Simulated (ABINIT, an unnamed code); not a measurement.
# GaAs (F-43m): G0W0 with ABINIT, start to end

Aim: the G0W0 gap of GaAs (F-43m) on PBE, step by step.

Main program and level: ABINIT 10.8.3; PBE and many-body steps on it, plane waves.

**What was measured.**

- Gap 1.51 eV: band-edge emission energy from PL (direct gap at Gamma); photoluminescence, 633 nm excitation; 77 K; bulk crystal (MBE GaAs matrix around a thin InAs wetting layer on semi-insulating GaAs (100)) (“Photoluminescence of InAs/GaAs quantum dots under direct two-photon excitation”, 2020, pmc:7331710).

- Gap 1.42 eV: band-edge photoluminescence emission energy of the GaAs substrate; time-integrated photoluminescence; 300 K; bulk crystal ((001) GaAs substrate beneath GaBiAs epilayers) (“Investigation of the anisotropic electron g factor as a probe of the electronic structure of GaBixAs1-x/GaAs epilayers”, 2014, arxiv:1409.8467).

- Gap 1.412 ± 0.01 eV: direct gap E0 at Gamma from ellipsometry; variable-angle spectroscopic ellipsometry, parametric critical-point fit; 300 K; bulk crystal (semi-insulating GaAs(001) reference substrate with native oxide) (“Evidence of valence band perturbations in GaAsN/GaAs(001): A combined variable-angle spectroscopic ellipsometry and modulated photoreflectance investigation”, 2008, arxiv:0805.2212).

- Gap 1.418 ± 0.005 eV: direct gap E0 at Gamma from PR; modulated photoreflectance, low-field lineshape fit; 300 K; bulk crystal (semi-insulating GaAs(001) reference substrate) (“Evidence of valence band perturbations in GaAsN/GaAs(001): A combined variable-angle spectroscopic ellipsometry and modulated photoreflectance investigation”, 2008, arxiv:0805.2212).

### 1. Set-up

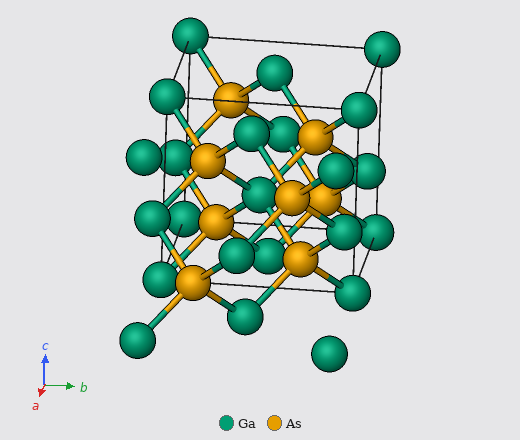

The starting structure, seen slightly off an axis (gallium teal, arsenic orange). 2×1×1 cells are drawn. This picture shows the conventional cell, with its axes. Bonds to atoms that aren't drawn are left out. Some periodic images of atoms are drawn too.

The cell and positions come from the Crystallography Open Database and are kept as given unless a step says otherwise.

### 2. Ground state

This step: ABINIT 10.8.3; DFT, PBE, plane waves, norm-conserving pseudopotentials.

The ground-state density comes first.

run.abi

```
acell 3*1.0 Angstrom
rprim 
  0.000000000000 2.826850000000 2.826850000000
  2.826850000000 0.000000000000 2.826850000000
  2.826850000000 2.826850000000 0.000000000000
ntypat 2
znucl 31 33
natom 2
typat 1 2
xred 
  0.000000000000 0.000000000000 0.000000000000
  0.250000000000 0.250000000000 0.250000000000
pp_dirpath "pseudos"
pseudos "Ga.upf, As.upf"
ecut 45
ngkpt 6 6 6
nshiftk 1
shiftk 0 0 0
kptopt 1
chksymbreak 0
nband 27
occopt 1
tolvrs 1e-10
nstep 60
prtwf 0
optforces 0
optstress 0
indata_prefix "in"
outdata_prefix "out"
tmpdata_prefix "tmp"
```

On the command line:

```sh
$ OMP_NUM_THREADS=1 mpirun -n 4 abinit run.abi > log
```

Numbers of over 12 decimals in the logs are rounded to 6 here.

Output:

```text
.Version 10.8.3 of ABINIT. v10.8.2 released Aug 2026.

 Symmetries : space group F-4 3 m (#216); Bravais cF (face-center cubic)
================================================================================
 Values of the parameters that define the memory need of the present run
     intxc =       0    ionmov =       0      iscf =       7    lmnmax =       6
     lnmax =       6     mgfft =      48  mpssoang =       3    mqgrid =    3001
     natom =       2  nloc_mem =       1    nspden =       1   nspinor =       1
    nsppol =       1      nsym =      24    n1xccc =    2501    ntypat =       2
    occopt =       1   xclevel =       2
-    mband =          27        mffmem =           1         mkmem =           4
       mpw =        4428          nfft =      110592          nkpt =          16
================================================================================
  Rough estimation (10% accuracy) of disk space for files :
================================================================================

--------------------------------------------------------------------------------
------------- Echo of variables that govern the present computation ------------
--------------------------------------------------------------------------------
 -outvars: echo values of preprocessed input variables --------
            acell      1.8897261259E+00  1.8897261259E+00  1.8897261259E+00 Bohr

      chksymbreak           0
             ecut      4.50000000E+01 Hartree
-          fftalg         312

              ixc     -101130
              kpt      0.00000000E+00  0.00000000E+00  0.00000000E+00
                       1.66666667E-01  0.00000000E+00  0.00000000E+00
                       3.33333333E-01  0.00000000E+00  0.00000000E+00
                       5.00000000E-01  0.00000000E+00  0.00000000E+00
                       1.66666667E-01  1.66666667E-01  0.00000000E+00
                       3.33333333E-01  1.66666667E-01  0.00000000E+00
                       5.00000000E-01  1.66666667E-01  0.00000000E+00
                      -3.33333333E-01  1.66666667E-01  0.00000000E+00
                      -1.66666667E-01  1.66666667E-01  0.00000000E+00
   [... 5 further rows ...]
                      -3.33333333E-01  3.33333333E-01  1.66666667E-01
                      -3.33333333E-01  5.00000000E-01  1.66666667E-01
         kptrlatt        6    0    0      0    6    0      0    0    6
          kptrlen      4.53281381E+01
P           mkmem           4
            natom           2
            nband          27
            ngfft          48      48      48
             nkpt          16
            nstep          60
             nsym          24
           ntypat           2
              occ      2.000000  2.000000  2.000000  2.000000  2.000000  2.000000
                       2.000000  2.000000  2.000000  2.000000  2.000000  2.000000
                       2.000000  2.000000  2.000000  2.000000  2.000000  2.000000
                       2.000000  2.000000  2.000000  2.000000  0.000000  0.000000
[...]
optforces           0
        optstress           0
            prtwf           0
            rprim      0.0000000000E+00  2.8268500000E+00  2.8268500000E+00
[...]
spgroup         216

           tolvrs      1.00000000E-10

             xred      0.0000000000E+00  0.0000000000E+00  0.0000000000E+00
[...]
znucl       31.00000   33.00000

================================================================================

 chkinp: Checking input parameters for consistency.

================================================================================
== DATASET  1 ==================================================================
-   mpi_nproc: 4, omp_nthreads: 1 (-1 if OMP is not activated)

--- !DatasetInfo
iteration_state: {dtset: 1, }
dimensions: {natom: 2, nkpt: 16, mband: 27, nsppol: 1, nspinor: 1, nspden: 1, mpw: 4428, }
cutoff_energies: {ecut:  45.0, pawecutdg:  -1.0, }
electrons: {nelect:   4.40000000E+01, charge:   0.00000000E+00, occopt:   1.00000000E+00, tsmear:   1.00000000E-02, }

 Real(R)+Recip(G) space primitive vectors, cartesian coordinates (Bohr,Bohr^-1):
 R(1)=  0.0000000  5.3419723  5.3419723  G(1)= -0.0935984  0.0935984  0.0935984
 R(2)=  5.3419723  0.0000000  5.3419723  G(2)=  0.0935984 -0.0935984  0.0935984
 R(3)=  5.3419723  5.3419723  0.0000000  G(3)=  0.0935984  0.0935984 -0.0935984
 Unit cell volume ucvol=  3.0488418E+02 bohr^3
 Angles (23,13,12)=  6.00000000E+01  6.00000000E+01  6.00000000E+01 degrees

 getcut: wavevector=  0.0000  0.0000  0.0000  ngfft=  48  48  48
         ecut(hartree)=     45.000   => boxcut(ratio)=   2.10404

--- Pseudopotential description ------------------------------------------------
- Ga Generated using ONCVPSP code by D. R. Hamann
- 31.00000  21.00000  171031                  znucl, zion, pspdat
12 -101130 2 -1 1902                          pspcod,pspxc,lmax,lloc,mmax
     nproj     2     2     2
  pspatm : epsatm=   21.85474337
         --- l  ekb(1:nproj) -->
[...]
pspatm: atomic psp has been read  and splines computed

- As Generated using ONCVPSP code by D. R. Hamann
- 33.00000  23.00000  171031                  znucl, zion, pspdat
12 -101130 2 -1 1358                          pspcod,pspxc,lmax,lloc,mmax
     nproj     2     2     2
  pspatm : epsatm=   24.77333152
         --- l  ekb(1:nproj) -->
[...]
pspatm: atomic psp has been read  and splines computed

   2.05163530E+03                                ecore*ucvol(ha*bohr**3)
--------------------------------------------------------------------------------

_setup2: Arith. and geom. avg. npw (full set) are    4396.153    4396.130

================================================================================

--- !BeginCycle
iteration_state: {dtset: 1, }
solver: {iscf: 7, nstep: 60, nline: 4, wfoptalg: 0, }
tolerances: {tolvrs: 1.00E-10, }

     iter   Etot(hartree)      deltaE(h)  residm     vres2
 ETOT  1  -551.03046146651    -5.510E+02 9.109E-01 1.435E+03
 ETOT  2  -553.19824534608    -2.168E+00 2.477E-02 2.566E+03
 ETOT  3  -553.54765832786    -3.494E-01 3.271E-02 3.191E+02
 ETOT  4  -553.56859560667    -2.094E-02 4.856E-03 1.481E+02
 ETOT  5  -553.58703702391    -1.844E-02 5.683E-04 1.915E+00
 ETOT  6  -553.58715212543    -1.151E-04 3.854E-05 6.968E-01
 ETOT  7  -553.58724571705    -9.359E-05 3.828E-06 9.701E-03
 ETOT  8  -553.58724688351    -1.166E-06 1.260E-06 5.277E-04
 ETOT  9  -553.58724687676     6.753E-09 8.972E-07 5.197E-04
 ETOT 10  -553.58724695068    -7.392E-08 3.128E-07 1.448E-07
 ETOT 11  -553.58724695072    -4.195E-11 3.029E-07 5.961E-09
 ETOT 12  -553.58724695070     1.910E-11 1.090E-07 4.989E-10
 ETOT 13  -553.58724695071    -9.663E-12 1.174E-07 1.973E-11

 At SCF step   13       vres2   =  1.97E-11 < tolvrs=  1.00E-10 =>converged.

--- !ResultsGS
iteration_state: {dtset: 1, }
comment   : Summary of ground state results
lattice_vectors:
- [  0.0000000,   5.3419723,   5.3419723, ]
- [  5.3419723,   0.0000000,   5.3419723, ]
- [  5.3419723,   5.3419723,   0.0000000, ]
lattice_lengths: [   7.55469,    7.55469,    7.55469, ]
lattice_angles: [ 60.000,  60.000,  60.000, ] # degrees, (23, 13, 12)
lattice_volume:   3.0488418E+02
convergence: {deltae: -9.663E-12, res2:  1.973E-11, residm:  1.174E-07, diffor:  0.000E+00, }
etotal    :  -5.53587247E+02
entropy   :   0.00000000E+00
fermie    :   2.08235878E-01
cartesian_stress_tensor: null
pressure_GPa: null
xred      :
- [  0.0000E+00,   0.0000E+00,   0.0000E+00, Ga]
- [  2.5000E-01,   2.5000E-01,   2.5000E-01, As]
cartesian_forces: null
force_length_stats: {min: null, max: null, mean: null, }

 Integrated electronic density in atomic spheres:
 ------------------------------------------------
 Atom  Sphere_radius  Integrated_density
    1        2.00000         18.80846266
    2        2.00000         20.37373321
================================================================================

 ----iterations are completed or convergence reached----

 Mean square residual over all n,k,spin=   27.173E-11; max=  11.737E-08
 reduced coordinates (array xred) for    2 atoms
       0.000000000000      0.000000000000      0.000000000000
       0.250000000000      0.250000000000      0.250000000000
 rms dE/dt=  0.0000E+00; max dE/dt=  0.0000E+00; dE/dt below (all hartree)
    1       0.000000000000      0.000000000000      0.000000000000
    2       0.000000000000      0.000000000000      0.000000000000

 cartesian coordinates (angstrom) at end:
    1      0.000000     0.000000     0.000000
    2      1.413425     1.413425     1.413425
 length scales=  1.889726125908  1.889726125908  1.889726125908 bohr
              =  1.000000000000  1.000000000000  1.000000000000 angstroms
 prteigrs : about to open file out_EIG
 Fermi (or HOMO) energy (hartree) =   0.20824   Average Vxc (hartree)=  -0.36654
 Eigenvalues (hartree) for nkpt=  16  k points:
 kpt#   1, nband= 27, wtk=  0.00463, kpt=  0.0000  0.0000  0.0000 (reduced coord)
  -6.58411   -5.07879   -4.50242   -4.50242   -4.50242   -3.26559   -3.26559   -3.26559
  -1.08415   -1.08415   -1.08415   -1.08382   -1.08382   -0.33685   -0.33685   -0.33685
  -0.33402   -0.33402   -0.25960    0.20824    0.20824    0.20824    0.22690    0.34556
   0.34556    0.34556    0.48736
 prteigrs : prtvol=0 or 1, do not print more k-points.

--- !EnergyTerms
iteration_state     : {dtset: 1, }
comment             : Components of total free energy in Hartree
kinetic             :  2.56579599922981E+02
hartree             :  2.39359398107684E+02
xc                  : -5.35166848518870E+01
Ewald energy        : -2.44384754666974E+02
psp_core            :  6.72922843284988E+00
local_psp           : -6.21711725125364E+02
non_local_psp       : -1.36642308770002E+02
total_energy        : -5.53587246950713E+02
total_energy_eV     : -1.50638763976251E+04
band_energy         : -8.40153441810219E+01

== END DATASET(S) ==============================================================
================================================================================

 -outvars: echo values of variables after computation  --------
           etotal     -5.5358724695E+02
            nband          27
             nkpt          16
          spgroup         216
 [... the other variables as echoed above ...]

 Calculation completed.
```

Wall time 19 s (4 MPI ranks of Arm Neoverse V2, shared host); peak memory 0.39 GiB; 77 s of CPU time.

This step gave:

| Property | Result |
| --- | --- |
| total energy | -15063.8764 eV |
| gap | 0.5078 eV |
| k of the valence top | 0, 0, 0 |
| k of the conduction bottom | 0, 0, 0 |
| least direct gap | 0.5078 eV |

The gap is direct, at Γ.

(Continued in part 2 of 3.)

[Paths, hosts, dates, memory and timing lines, banners, echoed tables and standing remarks are left out of the program output.]

[Logs are printed without paths, hosts, clocks, repeated set-up lines and the standing remarks that a program may print on its own settings, such as how far it seeks lower states.]

[Runs of the session that timed out or met a known fault of the program may be left out.]

[Hosts, paths, dates, database ids (printed as entryN), source tags and the programs' standing remarks are cut or masked in the printed files.]

[G0W0 gaps are taken among the corrected bands and points alone; a level outside them can change the order at an edge.]

[Where the unnamed code stands beside ABINIT at settings called matched, ABINIT's density can come from a denser mesh and the files from another edition; pairs whose starting gaps differed by over 0.03 eV were left out, so agreement reads better than it is.]
